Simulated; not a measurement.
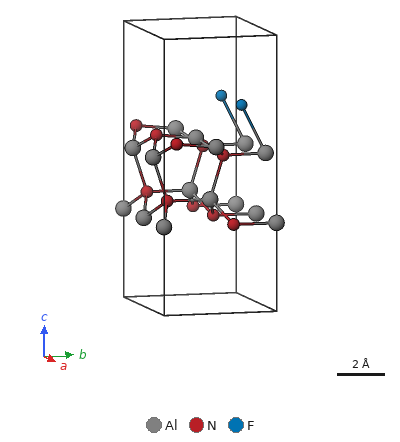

**Figure 1.** The structure (ball-and-stick view of the 2 × 1 repeat of the cell, with the vacuum cut short, seen slightly off an axis).

# Run report: Al$_{4}$N$_{4}$F, single-point calculation (part 1 of 3)

The run: single-point calculation of Al$_{4}$N$_{4}$F (slab, 9 atoms in the cell). Method and program: DFT, r2SCAN, plane waves, PAW, PAW set soft_1, spin-polarised.

The structure derives from an entry of the Crystallography Open Database. Figures and captions count atoms from 1; the log counts them from 0 in places.

Input file:
```yaml
crystal:
  lattice:
    - [3.1297683445, 0.0, 0.0]
    - [0.0, 5.0173032419, 0.0]
    - [0.0, 0.0, 19.0620320304]
  atoms:
    - { symbol: Al, position: [0.0, 0.998271495, 0.209841217] }
    - { symbol: "N", position: [0.0, 0.616728505, 0.209841217] }
    - { symbol: Al, position: [0.5, 0.498271495, 0.2572383831] }
    - { symbol: "N", position: [0.5, 0.116728505, 0.2572383831] }
    - { symbol: Al, position: [0.5, 0.9915197273, 0.3577010223] }
    - { symbol: "N", position: [0.5, 0.6143669412, 0.3564124142] }
    - { symbol: Al, position: [0.0, 0.4624332489, 0.3868097535] }
    - { symbol: "N", position: [0.0, 0.1112304001, 0.3967065011] }
    - { symbol: F, position: [0.5, 0.7778970668, 0.4687528517], spin: 1.0 }
kpoints:
  mp_grid: { grid: [9, 6, 1] }
hamiltonian:
  xc: r2scan
  pseudopotentials: { kind: paw, paw: { folder: soft_1 } }
scf:
  occupations: { method: gaussian, width: 0.05 }
  algorithm: density_mixing
output:
  forces: true
  eigenvalues: true
magnetization:
  spin_polarized: true
efield:
  axis: 3
  dipole_correction: true
  ramp_width: 0.04
```

Launched with:
```bash
dft run input.yaml --threads 2 --pin off --max-ram 6144MiB --backend cpu --events-out ev --progress --plain --runs-dir out
```

Log:
```
Engine: dft, aarch64-unknown-linux-gnu
Pseudopotentials: kind: paw
Pseudopotential: Al, paw, valence charge 3, recommended cutoff 500 eV (meta_gga), [file]
Pseudopotential: N, paw, valence charge 5, recommended cutoff 500 eV (meta_gga), [file]
Pseudopotential: F, paw, valence charge 7, recommended cutoff 500 eV (meta_gga), [file]
Functional definition: r2SCAN
  parameter k0 = 0.174
  parameter k1 = 0.065
  parameter a1 = 4.9479
  exchange = r2scan_x(k0 = k0, k1 = k1, a1 = a1)
  correlation = r2scan_c
Crystal: 9 atoms, lattice volume = 299.331 Å³
Basis set: ecut = 500 eV, 7609 PW (Γ), exchange–correlation on 96×160×576 points (64 copies of the dense FFT grid, shifted against one another)
Bands: 29, of which v1, the nominal top of the filled ones, is band 20 counted from 1 (19 counted from 0)
Symmetry: 2 space group operations
k-points: 20 of 54 (time reversal used)
Non-local potential: Al, projectors of the file, l = 0: 2, l = 1: 2, l = 2: 1
Non-local potential: N, projectors of the file, l = 0: 2, l = 1: 2, l = 2: 1
Non-local potential: F, projectors of the file, l = 0: 2, l = 1: 2, l = 2: 1
PAW form: soft (Blöchl's): semilocal exchange-correlation on the pseudo side does not see the compensation charge
PAW frozen core: Al, regenerated for the run's functional (the file was generated under x = pbe(κ = 0.804, μ = 0.2195149727645171), c = pbe(β = 0.06672455060314922))
PAW frozen core: N, regenerated for the run's functional (the file was generated under x = pbe(κ = 0.804, μ = 0.2195149727645171), c = pbe(β = 0.06672455060314922))
PAW frozen core: F, regenerated for the run's functional (the file was generated under x = pbe(κ = 0.804, μ = 0.2195149727645171), c = pbe(β = 0.06672455060314922))
PAW one-centre angular grid: Al, 302 points (default); XC on 160 Gauss nodes
PAW one-centre angular grid: N, 302 points (default); XC on 160 Gauss nodes
PAW one-centre angular grid: F, 302 points (default); XC on 160 Gauss nodes
Initial density: superposition of atomic densities (neutral atoms: chi_scale 0, normalization atom)
Starting moments: Σ|m| = 1 μB on 1 of 9 sites
Initial wavefunctions: pseudopotential atomic-orbital guess
Functional: x = r2scan, c = r2scan; τ floored in thin density (d = 2e-4 eV/Å³)
```

Timing: the run behind this (9 atoms in its input) took 96 s of wall time on 2 threads of Arm Neoverse V2, with a peak memory of 1.1 GiB. The host was shared, so the time is rough. The program was a development build.
